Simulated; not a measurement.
# Ta₂Al seen along its three axes

Ta₂Al, tetragonal, space group P4₂/mnm (No. 136); a = 9.902 Å and c = 5.191 Å. The picture shows the structure after relaxing cell and atoms with r²SCAN.

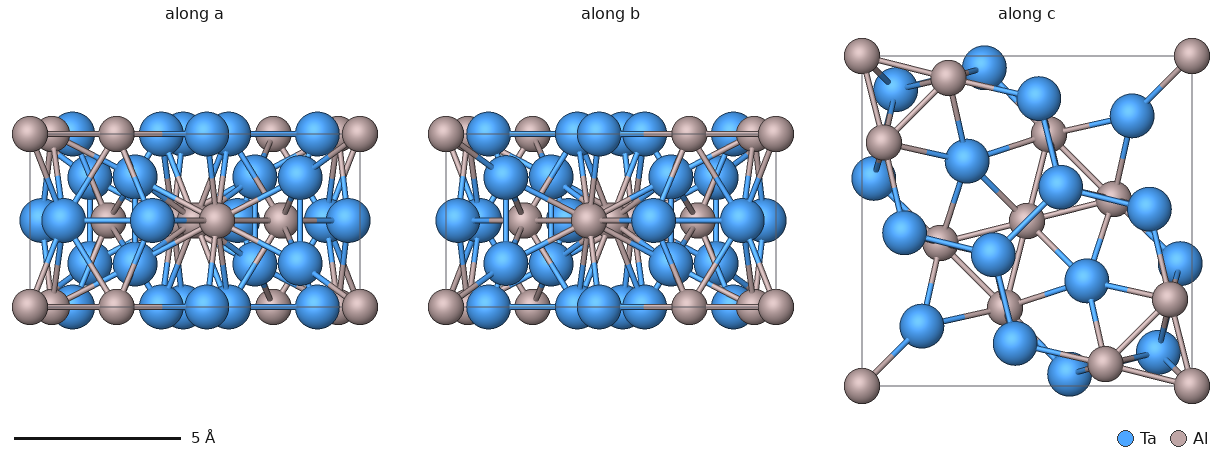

Down c the outline of the cell is a square, 9.90 Å on a side. The other two views show the cell's height c = 5.19 Å.

Atoms that lie behind one another merge in such a view: the 47 balls drawn show at 43 places down a, 43 places down b and 29 places down c.

The structure is taken as given: this run doesn't tell whether it is the form that the compound takes at room conditions.

Measured cost: 4.9 min on 4 threads of Arm Neoverse V2, shared host (cell relaxation, r2SCAN, Ta2Al, 30 atoms, k-mesh 4×4×8, cutoff 500 eV).
